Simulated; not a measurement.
## LiGa4O6 (charge +1): single-point calculation

LiGa4O6 (defect cell, 11 atoms in the cell, total charge +1), computed with DFT PBEsol, scalar-relativistic, plane waves, PAW, PAW set soft_1, no spin polarisation.

The structure derives from an entry of the Crystallography Open Database. Figures and captions count atoms from 1; the log counts them from 0 in places.

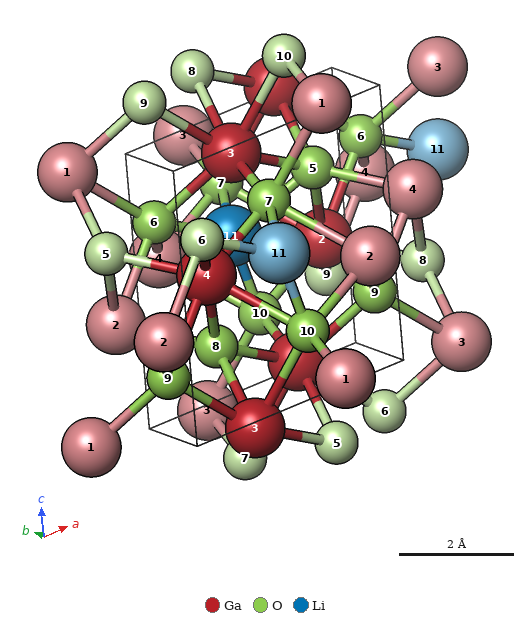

**Figure 1.** The structure as given in the input (ball-and-stick view of the reduced cell, seen at an oblique angle; neighbours outside the cell are drawn fainter; atoms are numbered from 1 in the order of the input).

### Results in brief

```tsv
quantity	value
outcome	converged
electrons treated	90
free energy	−18553.7218 eV
Fermi energy	10.905 eV
gap on the k-point mesh	2.74 eV
pressure	24.05 GPa
largest force (length of the vector)	9.260 eV/Å
hardware	4 threads of Arm Neoverse N1, 24 GiB of memory available, shared host
wall time	50 s (CPU time 3.2 min)
peak memory	0.71 GiB
```

### Notes

The program warns: the PAW datasets were made with another functional.

### Input file
```yaml
crystal:
  lattice:
    - [2.5002103636, 1.4434971265, 4.4832021753]
    - [-2.5002103636, 1.4434971265, 4.4832021753]
    - [0.0, -2.8869942529, 4.4832021753]
  atoms:
    - { symbol: Ga, position: [0.3557073131, 0.3557073131, 0.3557073131] }
    - { symbol: Ga, position: [0.1442926869, 0.1442926869, 0.1442926869] }
    - { symbol: Ga, position: [0.6442926869, 0.6442926869, 0.6442926869] }
    - { symbol: Ga, position: [0.8557073131, 0.8557073131, 0.8557073131] }
    - { symbol: O, position: [0.5527715143, 0.9472284857, 0.25] }
    - { symbol: O, position: [0.25, 0.5527715143, 0.9472284857] }
    - { symbol: O, position: [0.9472284857, 0.25, 0.5527715143] }
    - { symbol: O, position: [0.4472284857, 0.0527715143, 0.75] }
    - { symbol: O, position: [0.75, 0.4472284857, 0.0527715143] }
    - { symbol: O, position: [0.0527715143, 0.75, 0.4472284857] }
    - { symbol: Li, position: [0.2235947834, 0.7763662978, 0.5867414053] }
total_charge: 1
basis:
  ecutwfc: 420
kpoints:
  mp_grid: { grid: [6, 6, 6] }
hamiltonian:
  xc: pbesol
  pseudopotentials: { kind: paw, paw: { folder: soft_1 } }
scf:
  occupations: { method: gaussian, width: 0.05 }
output:
  forces: true
  stress: true
  eigenvalues: true
  write_density: true
  write_potential: true
  elf: true
  volumetric_format: npy
```

Launched with:
```bash
dft run input.yaml --threads 4 --pin off --max-ram 8192MiB --backend cpu --events-out ev --progress --plain --runs-dir out
```

### Output
```
Warning: [file] the record states the generating functional pbe (its physics header spells it `PBE`), which answers neither for hamiltonian.xc's functional nor for the pbesol family's — results may be inconsistent (PPs are generated against a specific XC)
Warning: [file] the record states the generating functional pbe (its physics header spells it `PBE`), which answers neither for hamiltonian.xc's functional nor for the pbesol family's — results may be inconsistent (PPs are generated against a specific XC)
Warning: [file] the record states the generating functional pbe (its physics header spells it `PBE`), which answers neither for hamiltonian.xc's functional nor for the pbesol family's — results may be inconsistent (PPs are generated against a specific XC)
Engine: dft, aarch64-unknown-linux-gnu
Pseudopotentials: kind: paw
Pseudopotential: Ga, paw, valence charge 13, recommended cutoff 420 eV (normal), [file]
Pseudopotential: O, paw, valence charge 6, recommended cutoff 420 eV (normal), [file]
Pseudopotential: Li, paw, valence charge 3, recommended cutoff 420 eV (normal), [file]
Functional definition: PBEsol
  exchange = pbesol_x
  correlation = pbesol_c
Crystal: 11 atoms, lattice volume = 97.081 Å³
Basis set: ecut = 420 eV, 1899 PW (Γ), exchange–correlation on 72×72×72 points (8 copies of the dense FFT grid, shifted against one another)
Bands: 56, of which v1, the nominal top of the filled ones, is band 45 counted from 1 (44 counted from 0)
Symmetry: 1 space group operations
Space group: P1 (ITA 1), of the structure as read, at distance tolerance 4.6e-5 Å
k-points: 112 of 216 (time reversal used)
Non-local potential: Ga, projectors of the file, l = 0: 2, l = 1: 2, l = 2: 3, l = 3: 1
Non-local potential: O, projectors of the file, l = 0: 2, l = 1: 2, l = 2: 1
Non-local potential: Li, projectors of the file, l = 0: 3, l = 1: 2, l = 2: 1
PAW form: soft (Blöchl's): semilocal exchange-correlation on the pseudo side does not see the compensation charge
PAW frozen core: Ga, regenerated for the run's functional, and the local potential with it (the file was generated under x = pbe(κ = 0.804, μ = 0.2195149727645171), c = pbe(β = 0.06672455060314922))
PAW frozen core: O, regenerated for the run's functional, and the local potential with it (the file was generated under x = pbe(κ = 0.804, μ = 0.2195149727645171), c = pbe(β = 0.06672455060314922))
PAW one-centre angular grid: Ga, 590 points (default); XC on 64 Gauss nodes
PAW one-centre angular grid: O, 110 points (default); XC on 64 Gauss nodes
PAW one-centre angular grid: Li, 110 points (default); XC on 64 Gauss nodes
Initial density: superposition of atomic densities (chi_scale 0.1, normalization cell, long waves kept (reshape's long-wave potential 0.02 eV rms))
Initial wavefunctions: pseudopotential atomic-orbital guess
Functional: x = pbesol(κ = 0.804, μ = 0.12345679012345678), c = pbesol(β = 0.046)
SCF iter   1: F=—  HF=-18560.118519 eV  |F-HF|=—  |Δ(HF+E_count)|=         —  Δρ=1.69e-1  dr2=1.39e1  ethr=3.10e-3  ⟨swp⟩=5.5  Hψ=22807  notcnv=0  defer=43
preconditioner: auto → Resta (q_TF=auto, 2.694 Å⁻¹)  ε∞=4.1  [insulator: Δε(μ)=2.740 eV  Ē_g=19.941 eV  σ=0.050 eV  W_gap=1.00  n_scr=26 (ndim 8)  ℏωp=35.4 eV  f_vac=0.000  D(μ)=0.00/eV (n_scr^D=0)  ε∞_Penn≈4.1]
SCF iter   2: F=—  HF=-18555.435472 eV  |F-HF|=—  |Δ(HF+E_count)|=    4.68e0  Δρ=7.41e-2  dr2=3.30e0  ethr=3.10e-3  ⟨swp⟩=2.3  Hψ=12229  notcnv=0  defer=640
SCF iter   3: F=—  HF=-18553.910772 eV  |F-HF|=—  |Δ(HF+E_count)|=    1.52e0  Δρ=2.21e-2  dr2=3.54e-1  ethr=3.10e-3  ⟨swp⟩=2.2  Hψ=10503  notcnv=0  defer=640
SCF iter   4: F=—  HF=-18553.697307 eV  |F-HF|=—  |Δ(HF+E_count)|=   2.13e-1  Δρ=7.23e-3  dr2=3.80e-2  ethr=3.93e-4  ⟨swp⟩=2.3  Hψ=11463  notcnv=0  defer=644
SCF iter   5: F=—  HF=-18553.721325 eV  |F-HF|=—  |Δ(HF+E_count)|=   2.40e-2  Δρ=1.59e-3  dr2=2.02e-3  ethr=4.22e-5  ⟨swp⟩=2.0  Hψ=11119  notcnv=0  defer=645
SCF iter   6: F=—  HF=-18553.721678 eV  |F-HF|=—  |Δ(HF+E_count)|=   3.53e-4  Δρ=3.70e-4  dr2=1.52e-4  ethr=2.25e-6  ⟨swp⟩=2.0  Hψ=10022  notcnv=0  defer=643
SCF iter   7: F=—  HF=-18553.721870 eV  |F-HF|=—  |Δ(HF+E_count)|=   1.91e-4  Δρ=2.34e-4  dr2=3.18e-5  ethr=1.68e-7  ⟨swp⟩=2.0  Hψ=10516  notcnv=0  defer=643
SCF iter   8: F=—  HF=-18553.721839 eV  |F-HF|=—  |Δ(HF+E_count)|=   3.10e-5  Δρ=5.94e-5  dr2=3.59e-6  ethr=3.54e-8  ⟨swp⟩=2.0  Hψ=10423  notcnv=0  defer=643
SCF iter   9: F=—  HF=-18553.721840 eV  |F-HF|=—  |Δ(HF+E_count)|=   1.26e-6  Δρ=1.72e-5  dr2=3.05e-7  ethr=3.98e-9  ⟨swp⟩=2.0  Hψ=9847  notcnv=0  defer=643
SCF iter  10: F=-18553.721840 eV  HF=-18553.721840 eV  |F-HF|=8.14e-9  |Δ(HF+E_count)|=   2.37e-7  Δρ=3.87e-6  dr2=1.53e-8  ethr=1.11e-10  ⟨swp⟩=15.3  Hψ=47074  notcnv=0
SCF 1 converged in 10 iterations: F = -18553.721840 eV  dr2 = 1.53e-8
  greatest PAW one-centre occupation: 1.002 electrons in one spin orbital (limit 2), on the Li atom at site 10 (counted from 0), in its partial waves of l = 0
```

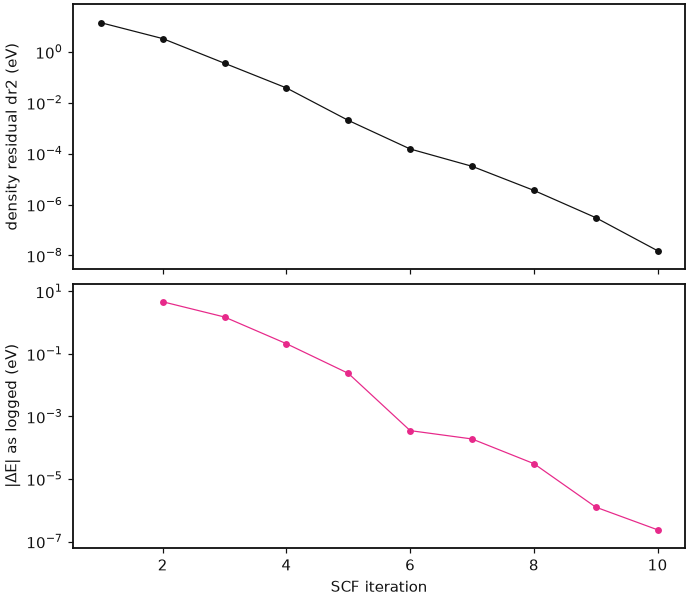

**Figure 2.** Convergence of the self-consistent field: density residual dr2 and size of the energy change against the SCF iteration. The residual falls at every step.

```
SCF converged after 10 iterations
Free energy (F): -18553.721840 eV
Harris-Foulkes:  -18553.721840 eV  (|F-HF|=8.14e-9)
Internal energy: -18553.721840 eV  (E = F + TS)
E sigma→0 (E₀):  -18553.721840 eV
Fermi energy:    10.904719 eV
--- Per-component energies (eV) ---
  E_band       = -34.182909
  E_kinetic    = 1478.351962
  E_local      = -6386.732394  (includes V_loc(G=0)·N_el)
  E_nonlocal   = -45.651722
  E_hartree    = 3831.395555
  E_xc         = -674.827750
  E_vxc        = -769.417709  (∫ρ·V_xc dr)
  E_paw        = -8812.521565  (= ΣΔE_a)
  E_vpaw       = -1973.529374  (= ΣTr[D̂ρ^β])
  E_aug_tail   = 0.004168  (compensation charges beyond the density's cutoff)
  E_ewald      = -7947.403738
  E_core_change = 3.663644  (= ΣΔE_core)
  E_smearing   = -0.000000  (= −TS)
  E_closure    = 0.000000  (closes the sum)
  E_deformation_potential = 20.225768  (in the stress; not in F)
  Σ components = -18553.721840   (vs F -18553.721840, Δ=0.00e0)
--- Forces (eV/Å), atoms counted from 1 ---
  atom   1  Ga     0.59434414     0.09372115     0.18546046
  atom   2  Ga    -1.31492947     1.76559763    -1.33755966
  atom   3  Ga     1.68974565     0.06323842     2.45385605
  atom   4  Ga    -6.32406340    -6.70303522    -0.90680903
  atom   5  O     -0.03394671    -0.57223115    -0.16170908
  atom   6  O      0.10815919    -0.61941875     0.23122903
  atom   7  O      0.81902700    -0.07808685    -0.33888999
  atom   8  O      0.04093331     0.00274740     0.05073819
  atom   9  O     -0.09333825     0.15217608     0.01329154
  atom  10  O     -0.49824697     0.07079726    -2.08657912
  atom  11  Li     5.01233810     5.82450014     1.89698177
  max |Σ_I F_I| component: 2.26e-5 eV/Å
--- Stress (GPa, compression-positive) ---
       24.241531       9.027646       7.718476
        9.027654      26.924792      -1.310367
        7.718500      -1.310356      20.982603
  P = ⅓ Tr σ = 24.0496 GPa (240.496 kbar)
--- Band table (eV; the first three rows and the last of 112) ---
  k-point 0: bands = ["-34.4095", "-9.3971", "-8.0412", "-7.7725", "-7.5632", "-7.1275", "-6.9889", "-3.5460", "-3.4582", "-3.4450", "-3.2527", "-3.2293", "-3.0071", "-2.9455", "-2.8901", "-2.8485", "-2.7814", "-2.7282", "-2.6487", "-2.6403", "-2.5574", "-2.5462", "-2.5255", "-2.4112", "-2.3796", "-1.8565", "-1.8103", "2.1286", "2.7320", "4.0701", "4.2173", "5.0670", "5.2271", "5.7725", "6.0142", "6.1743", "8.0058", "8.3014", "8.4536", "8.7268", "8.9148", "9.0709", "9.2233", "9.3786", "9.4150", "12.2753", "15.7952", "16.1288", "17.6758", "19.1294", "19.2424", "19.7124", "20.0431", "20.2703", "20.8947", "21.5614"]
  k-point 1: bands = ["-34.4094", "-9.2947", "-8.0763", "-7.7969", "-7.5903", "-7.1657", "-7.0160", "-3.5437", "-3.4598", "-3.4325", "-3.2628", "-3.2073", "-2.9998", "-2.9314", "-2.8831", "-2.8572", "-2.7740", "-2.7294", "-2.6597", "-2.6377", "-2.5715", "-2.5407", "-2.5139", "-2.4280", "-2.3743", "-1.9411", "-1.8728", "2.2691", "2.7753", "3.6536", "4.5541", "4.8932", "5.6867", "5.9464", "6.3986", "6.6661", "7.5581", "8.0597", "8.1345", "8.5355", "8.7011", "8.8785", "9.0759", "9.3648", "9.4314", "13.0656", "15.7080", "16.4733", "17.3929", "18.4015", "19.0117", "20.0359", "20.4287", "20.6964", "21.0585", "21.4598"]
  k-point 2: bands = ["-34.4092", "-9.0192", "-8.2223", "-7.8672", "-7.6296", "-7.2364", "-7.0664", "-3.5426", "-3.4630", "-3.4044", "-3.2582", "-3.1968", "-2.9774", "-2.9001", "-2.8788", "-2.8636", "-2.7759", "-2.7248", "-2.6821", "-2.6323", "-2.5953", "-2.5360", "-2.4771", "-2.4599", "-2.3381", "-2.1270", "-2.0008", "2.5712", "3.0684", "3.2113", "4.6556", "5.3774", "6.0280", "6.2175", "6.7892", "7.0109", "7.3817", "7.6367", "7.8330", "8.1427", "8.3874", "8.6599", "8.8185", "9.2969", "9.4095", "14.4349", "15.5467", "16.3944", "16.8841", "18.2642", "18.8027", "20.1587", "20.3184", "20.8684", "21.1941", "21.5740"]
  k-point 111: bands = ["-34.4094", "-8.7822", "-8.5159", "-7.8841", "-7.5674", "-7.3847", "-6.9922", "-3.5498", "-3.4619", "-3.4418", "-3.2888", "-3.2265", "-2.9304", "-2.8762", "-2.8577", "-2.7931", "-2.7672", "-2.7438", "-2.7103", "-2.6902", "-2.5195", "-2.4988", "-2.4420", "-2.4247", "-2.3885", "-2.0964", "-2.0565", "2.9701", "2.9881", "4.9116", "5.0253", "5.2800", "5.5193", "5.5677", "5.7370", "6.5942", "6.8686", "7.6992", "7.7818", "8.0064", "8.2119", "8.7146", "8.9454", "9.3275", "9.3524", "14.9338", "15.3549", "16.6861", "17.2052", "17.9441", "18.8697", "20.5521", "20.6856", "20.8860", "21.3542", "21.7745"]
```

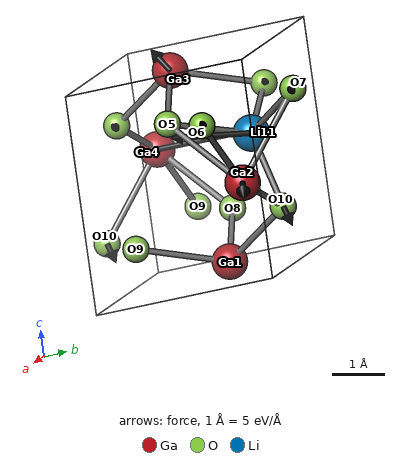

**Figure 3.** Forces on the atoms as black arrows (ball-and-stick view of the reduced cell, seen slightly off an axis; atoms are numbered from 1 in the order of the input); the smallest are left out. The largest act on Ga4 (9.26 eV/Å); Li11 (7.91 eV/Å); Ga3 (2.98 eV/Å). The geometry is not a stationary point of this energy.

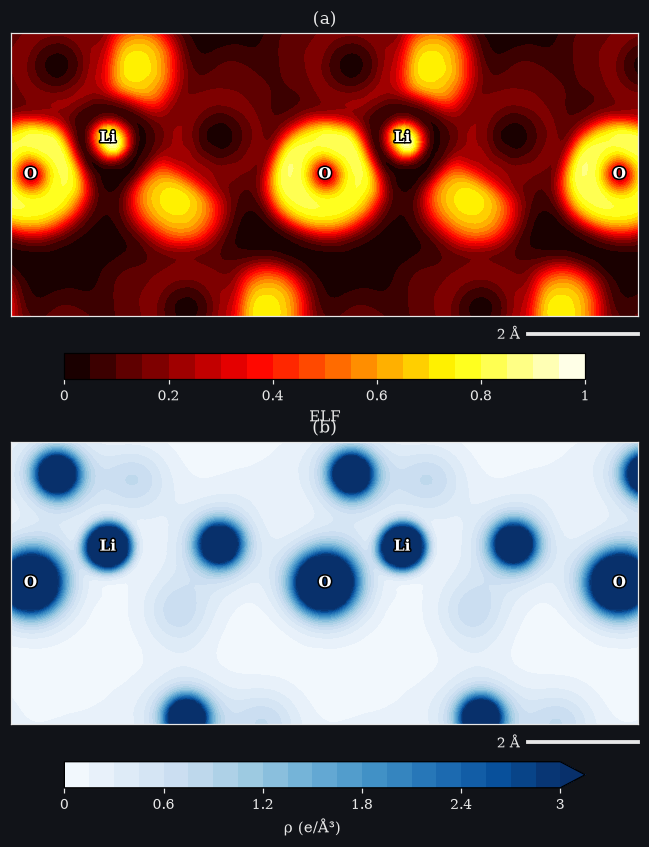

**Figure 4.** (a) ELF; (b) valence charge density (pseudo) on the (010) plane of the calculation cell. The section cuts through O and Li sites. Li–O (1.56 Å): ρ at the midpoint is about 0.97 e/Å³; the ELF is about 0.65 at the midpoint. Away from the nuclei the density in this plane falls to 0.05 e/Å³ at its lowest. The strong features right at Li lie inside the PAW spheres (semicore, d or f shells) and say nothing about bonding. Core electrons are frozen (PAW), so the fields are smoothed inside the atomic spheres.

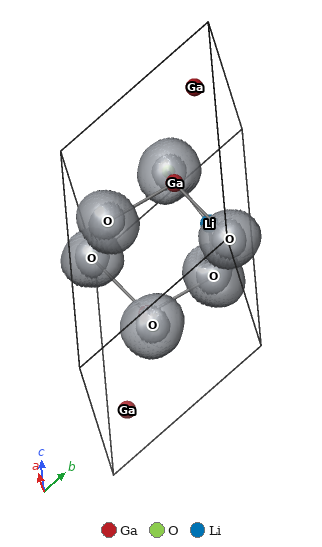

**Figure 5.** Isosurface of the ELF at 0.75 (grey), seen at an oblique angle. Only the valence region is drawn (cores and ρ < 0.01 e/Å³ removed). Sticks mark near contacts. The outline is the calculation cell. Values along the shortest contacts: Li–O (1.56 Å): the ELF is about 0.65 at the midpoint. Ga–O (1.93 Å): the ELF is about 0.35 at the midpoint.

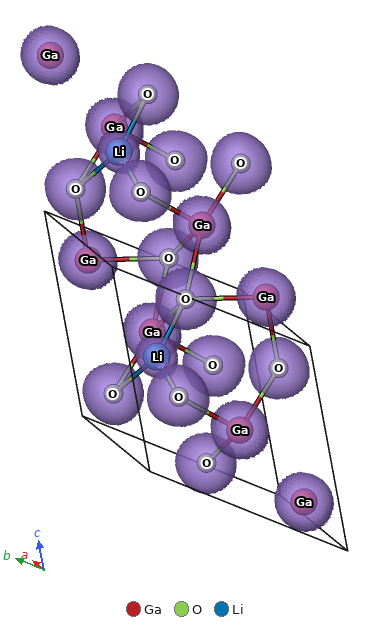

**Figure 6.** Isosurface of the valence pseudo-density at 1 e/Å³ (purple), seen at an oblique angle. Sticks mark near contacts. The outline is the calculation cell. At this value the density breaks into separate islands; it holds about 75 % of the electrons treated as valence (semicore included). It is pinched off along the Li–O (1.56 Å), Ga–O (1.93 Å), Li–O (1.64 Å) and Ga–O (2.08 Å) contacts. On the grid the lowest density along these lines, outside the cores, is 0.78 e/Å³ (Li–O, 1.56 Å), 0.64 e/Å³ (Ga–O, 1.93 Å), 0.64 e/Å³ (Li–O, 1.64 Å) and 0.53 e/Å³ (Ga–O, 2.08 Å).
